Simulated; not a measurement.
# C (Fd-3m): Sn_C, q = +1, part 2 of 2

How does the lattice of C (Fd-3m) respond to Sn_C at charge +1, and which states lie at the filling edge? The model is a cell of 128 host atoms with 1 C taken out and 1 Sn put in.

Plane-wave PAW DFT, PBEsol; relaxation and single points of a defect supercell at fixed charge in a uniform background.

So far: The starting structure; Relaxation, PBEsol.

**3. Single point**

Level of this step: plane-wave PAW DFT, PBEsol; single point of a charged defect supercell on the structure relaxed with PBEsol; PAW set soft_1.

The relaxed structure is kept and the sampling changed to a 2×2×2 shifted mesh. This run also reports how far each state near the gap is spread, and the spin density at the nuclei.

The sampling is now a 2×2×2 shifted mesh.

The input, qp1_M1.point/input.yaml:

```yaml
crystal:
  checkpoint: "../qp1_M1.relax.run"
  host: checkpoint
total_charge: 1
basis:
  ecutwfc: 420
  xc_grid: 2
hamiltonian:
  xc: pbesol
  pseudopotentials: { kind: paw, paw: { folder: soft_1 }, xc_functional: pbe }
kpoints:
  mp_grid: { grid: [2, 2, 2], shift: [0.5, 0.5, 0.5] }
magnetization:
  spin_polarized: true
  initial_magnetization: 1
  spin_locking: { lock_magnetization: hard }
scf:
  occupations: { method: fermi_dirac, width: 0.01 }
  max_iter: 80
output:
  forces: true
  eigenvalues: true
  charged_corrections:
    epsilon: 5.87
    static_epsilon: 5.87
    defect_position: [0.5, 0.5, 0.5]
  eigenstates: { localisation: true }
  populations: true
  efg: {}
checkpoint:
  read: "../qp1_M1.relax.run"
  write: "../qp1_M1.point.run"
  compress: false
  write_wavefunctions: false
  write_every: 100000
```

Run with:

```sh
$ dft run input.yaml --threads 4 --pin off --max-ram 7536MiB --backend cpu --events-out ev --progress --plain --runs-dir out
```

Numbers of over 12 decimals in the logs are rounded to 6 here.

What it wrote:

```text
[...]
Warning: at least one further symmetry operation maps every atom of the structure, as the run holds it, onto an atom to within 2.76e-5 (fractional), and is not used: no operation is sought that the atoms, as the run holds them, miss by more than 2.00e-5, [...]
crystal.checkpoint: the structure is that of <dir>, a `relax` run, at its step 16: its result, under pbesol at a charge of 1 e; 128 atoms read, 0 with a starting moment; crystal.structure_sha256 for this input is
Sn: output.efg is read without spin–orbit coupling, which moves field gradients at and beside such atoms by some per cent and up to a factor of two; PAW files take it under magnetization.noncollinear and magnetization.spin_orbit
[...]
Crystal: 128 atoms, lattice volume = 718.100 Å³
Basis set: ecut = 420 eV, 14163 PW (Γ), exchange–correlation on 144×144×144 points (8 copies of the dense FFT grid, shifted against one another)
Bands: 389, of which v1, the nominal top of the filled ones, is band 261 counted from 1 (260 counted from 0)
Symmetry: 1 space group operations
[...]
k-points: 4 of 8 (time reversal used)
[...]
Stability of the state it starts from, as read at its close in the collinear treatment: not read negative (Ritz values of 1 − χ₀K, real part plus size of imaginary part, from 1.0 to 3.4, by its mixing steps under no symmetry); [...]
Starting moments: Σ|m| = 1 μB on 128 of 128 sites; this step starts from the density that it was given
[...]
iter 1 solved again at ethr=1.32e-5 eV; its pass at ethr=3.10e-3 eV (dr2=6.89e-2 eV) is discarded
[...]
SCF iter   8: F=-37277.167085 eV  HF=-37277.167085 eV  |F-HF|=1.31e-10  |Δ(HF+E_count)|=  4.73e-10  Δρ=1.83e-7 (↑1.83e-7 ↓1.53e-7)  dr2=4.06e-10  dr2_m=7.98e-11  M=1.000 μB ∫|m|=1.029 μB  ethr=1.51e-12  ⟨swp⟩=2.5  Hψ=5262  notcnv=0
SCF 1 converged in 8 iterations: F = -37277.167085 eV  dr2 = 4.06e-10
[...]
SCF converged after 8 iterations
[...]
Magnetization: 1.0000 μB (261.0000 up, 260.0000 down)
Absolute magnetization: 1.0311 μB (∫|ρ↑−ρ↓|, with the PAW one-centre terms)
[...]
Per-site moments (μB) at R_I (Å): [(0.000706309, 0.633864), (0.00187893, 0.633617), (0.000655338, 0.633146), [... 125 left out ...]
Free energy (F): -37277.167085 eV
[...]
Internal energy: -37277.167023 eV  (E = F + TS)
E sigma→0 (E₀):  -37277.167054 eV
Entropy (-TS):   -0.000062 eV (-0.000 meV/atom)
Fermi energy:    13.987599 (↑ 16.113483, ↓ 13.904973) eV
[...]
--- Forces (eV/Å), atoms counted from 1 ---
  atom   1  C      0.06892679     0.01515377     0.01416617
  atom   2  C     -0.06976032    -0.01292092    -0.01342567
  [... 50 atoms left out ...]
  atom  53  C      0.07730546    -0.09254213    -0.09154010
  atom  54  C     -0.13196905     0.21427703     0.21055835
  atom  55  C      0.17975720    -0.07754723    -0.09634917
  [... 5 atoms left out ...]
  atom  61  C      0.17874900    -0.09645859    -0.07266976
  [... 16 atoms left out ...]
  atom  78  C     -0.42045810     0.25199107     0.03357548
  [... 5 atoms left out ...]
  atom  84  C     -0.41960497     0.03832540     0.24961171
  atom  85  Sn     0.32445567    -0.12167948    -0.12039426
  atom  86  C     -0.12129378    -0.03137755    -0.03295978
  [... 22 atoms left out ...]
  atom 109  C      0.20425719    -0.09895523    -0.08825948
  [... 5 atoms left out ...]
  atom 115  C      0.20098705    -0.09333643    -0.09512218
  [... 13 atoms left out ...]
  max |Σ_I F_I| component: 1.93e-6 eV/Å
--- PAW observables at the nuclei: V_zz in 10²¹ V/m², potentials from the cell's mean, atoms counted from 1 ---
  [... 104 lines on atoms farther from the defect left out ...]
  atom  53  C  V_zz =    -0.420118   η = 0.4094   by run symmetry: allowed
            electrostatic potential = -419.414813 V   contact ρ = 860.003713 e/Å³   contact ρ_s (e/Å³): all electrons -0.028474, valence -0.014470
  atom  54  C  V_zz =    -1.542025   η = 0.1363   by run symmetry: allowed
[...]
atom  55  C  V_zz =    +0.242380   η = 0.7159   by run symmetry: allowed
[...]
atom  61  C  V_zz =    +0.242163   η = 0.7256   by run symmetry: allowed
[...]
atom  78  C  V_zz =    -2.419956   η = 0.1572   by run symmetry: allowed
[...]
atom  84  C  V_zz =    -2.418183   η = 0.1578   by run symmetry: allowed
[...]
atom  85  Sn V_zz =   +18.511173   η = 0.6455   by run symmetry: allowed
[...]
atom  86  C  V_zz =    -3.102234   η = 0.0571   by run symmetry: allowed
[...]
atom 109  C  V_zz =    -0.425538   η = 0.6064   by run symmetry: allowed
[...]
atom 115  C  V_zz =    -0.423823   η = 0.6121   by run symmetry: allowed
[...]
--- Charged-cell corrections in eV (Makov–Payne, q = +1.000 e, ε = 5.870) ---
[...]
E_corr1          = +0.395605  (monopole, q²α_M/2εL)
[...]
--- Band table (eV; the first three rows and the last of 8) ---
[...]
[... further k-points left out ...]
--- Löwdin populations: 128 sites ---
  site symbol       q [e]    m [muB]
     0      C      3.9818     0.0009
     1      C      3.9813     0.0030
  [... 50 atoms left out ...]
    52      C      3.9835     0.0087
    53      C      4.2347     0.1719
    54      C      3.9838     0.0147
  [... 5 atoms left out ...]
    60      C      3.9838     0.0147
  [... 16 atoms left out ...]
    77      C      4.2796     0.0791
  [... 5 atoms left out ...]
    83      C      4.2795     0.0794
    84     Sn     12.4576     0.0613
    85      C      4.3087     0.0085
  [... 22 atoms left out ...]
   108      C      3.9827     0.0158
  [... 5 atoms left out ...]
   114      C      3.9827     0.0159
  [... 13 atoms left out ...]
  spilling = 0.003274 (of n_electrons = 521.000000)
```

Run time: 4.3 min. Hardware: 4 threads of Arm Neoverse V1, shared host; peak memory 5.6 GiB; 17 min of CPU time.

In the SCF lines HF is the Harris–Foulkes energy and dr2 the Hartree energy of the density residual, in eV; the loop may stop once dr2 is under the threshold and the program's other checks hold. Hψ counts applications of the Hamiltonian.

Under PBEsol at a 2×2×2 shifted mesh the largest force component on this structure is 0.42 eV/Å, so it isn't at rest in these settings.

From eigenstates.tsv, first k-point; energies on the run's zero. The participation number counts the atoms that a state is spread over, of 128; bands count from 0.

```csv
spin,band,energy (eV),occupation,participation,largest share on,share
down,253,12.536,1.00,109.2,C2,0.02
down,254,12.575,1.00,108.3,C100,0.02
down,255,12.893,1.00,86.7,C86,0.05
down,256,13.254,1.00,62.0,C78,0.06
down,257,13.308,1.00,68.3,C54,0.08
down,258,13.672,1.00,17.5,C86,0.19
down,259,14.042,0.00,28.6,C78,0.11
down,260,14.212,0.00,24.2,C54,0.16
down,261,18.332,0.00,106.7,C53,0.02
down,262,18.341,0.00,111.7,C76,0.02
down,263,18.352,0.00,112.2,Sn85,0.02
up,255,12.880,1.00,84.3,C86,0.06
up,256,13.209,1.00,54.7,C78,0.07
up,257,13.234,1.00,55.9,C54,0.09
up,258,13.636,1.00,18.2,C86,0.19
up,259,13.967,1.00,34.6,C78,0.09
up,260,14.070,1.00,33.9,C54,0.12
up,261,18.322,0.00,106.2,C53,0.02
up,262,18.329,0.00,113.7,C76,0.02
up,263,18.336,0.00,109.0,Sn85,0.02
up,264,18.420,0.00,117.0,C118,0.01
up,265,18.441,0.00,117.7,C117,0.01
```

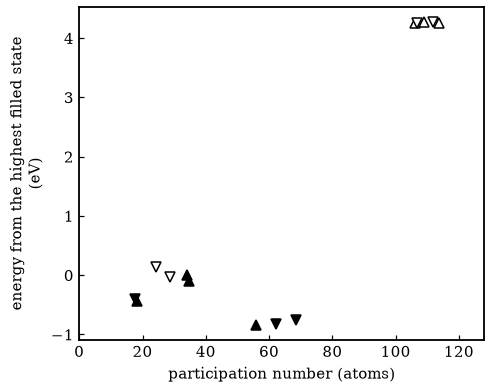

States next to the filling edge at the first k-point: energy against spread. Filled marks are occupied, open marks empty; triangles up and down are the spins.

Valence electrons by atom (Löwdin), nearest atoms first, with the excess over far atoms of the same element, which can also hold differences between inequivalent host sites (the log counts sites from 0):

```csv
atom,distance from the centre (Å),electrons,excess
Sn85,0.01,12.458,-
C78,1.88,4.280,0.298
C84,1.88,4.279,0.298
C86,1.88,4.309,0.327
C54,1.90,4.235,0.253
C55,2.57,3.984,0.002
C61,2.57,3.984,0.002
C115,2.58,3.983,0.001
```

The largest moments in the atoms' spheres: C54 0.08, C84 0.04, C78 0.04, Sn85 0.02, C24 0.02, C30 0.02 μB.

Contact couplings A = (2/3) μ0 ge μB gN μN ρs / (2S h), for each element's most abundant magnetic isotope:

```csv
atom,isotope,distance from the centre (Å),contact spin density (e/Å³),A (MHz)
Sn85,119Sn,0.01,-0.757,187.9
C54,13C,1.90,0.0682,11.4
C22,13C,3.92,0.0349,5.8
C24,13C,3.92,0.0287,4.8
C30,13C,3.92,0.0287,4.8
C53,13C,2.58,-0.0285,-4.7
C61,13C,2.57,-0.0284,-4.7
C55,13C,2.57,-0.0284,-4.7
C84,13C,1.88,0.0186,3.1
C78,13C,1.88,0.0185,3.1
```

From the caveats of place-levels on the PBEsol run of this state at a 2×2×2 shifted mesh, each cut to its opening words:

- charge +1 (1 μB): it parts from the run at its places by a charge that spreads by about 2.2 Å along one vector (1.4 Å or more is wide), by its potential at epsilon 5.87, taken [...]
- charge +1 (1 μB): a band-filling correction moves a carrier to the host's band edge, which changes its energy by -0.182 eV
- charge +1 (1 μB): its moments are held at its close (magnetization.spin_locking), by a field of 0.047 eV a Bohr magneton, and its energy and levels are of the state that this [...]

**4. Results**

```yaml
charge: +1
total_moment: 1.00 μB, locked in the input
energy_gained_in_the_first_finished_relaxation_of_this_state_as_set_up: 27.52 eV, from the randomly displaced start
largest_displacement_from_the_ideal_sites: 0.35 Å
neighbours_of_sn85: C 1.87, C 1.88, C 1.88, C 1.91, C 2.57, C 2.57, C 2.58, C 2.58, C 2.58, C 2.59, C 2.59, C 2.59, C 2.59, C 2.59 Å
move_of_sn85_off_its_site: 0.01 Å
states_at_the_filling_edge: highest filled above lowest empty
```

At charge +1 the cell relaxes by 27.52 eV from its start (a figure that depends in part on that start) in its first finished relaxation; after the last one (PBEsol) atoms stand up to 0.35 Å from the ideal sites. place-levels (PBEsol) holds charge +1 at 1 μB, and puts (+1/0) at 0.00 eV (with band filling) above the valence top, with a gap of 4.02 eV. The energy fell by 27.518 eV from the randomly displaced start; against the sites as typed, C54 ends farthest off, by 0.35 Å, once the mean shift is taken out. Against a neutral run at the same places, place-levels reads the difference in charge as wide (2.22 Å where it is widest against the cell, wide from 1.42 Å); the carrier so read can be that of either run. Under PBEsol at a 2×2×2 shifted mesh, the highest filled level lies above the lowest empty one, over k-points or spin channels, under a smearing of 0.01 eV. Under PBEsol at a 2×2×2 shifted mesh, the place-levels run that reads this state adds a band-filling term of -0.18 eV, which it does where it finds carriers beyond a band edge of the host. Under PBEsol the spin or a carrier reads as spread out; as far as it is, those hyperfine couplings shrink as the cell grows and aren't those of a centre alone. What this leaves open: PBEsol makes the gap too small and tends to spread out bound carriers; spin–orbit coupling, which can matter with heavy atoms, is left out; force components of up to 0.42 eV/Å remain in a run at the final settings.

[Logs are printed without paths, hosts, clocks, repeated set-up lines and the standing remarks that a program may print on its own settings, such as how far it seeks lower states.]

[Hosts, paths, dates, database ids (printed as entryN), source tags and the programs' standing remarks are cut or masked in the printed files.]

[A defect's name tells the site on which it was built; relaxed atoms can leave that site.]

[For some hosts the program warned that the k-mesh of the response run may be too coarse for force constants and the static dielectric constant; such warnings are not shown here.]
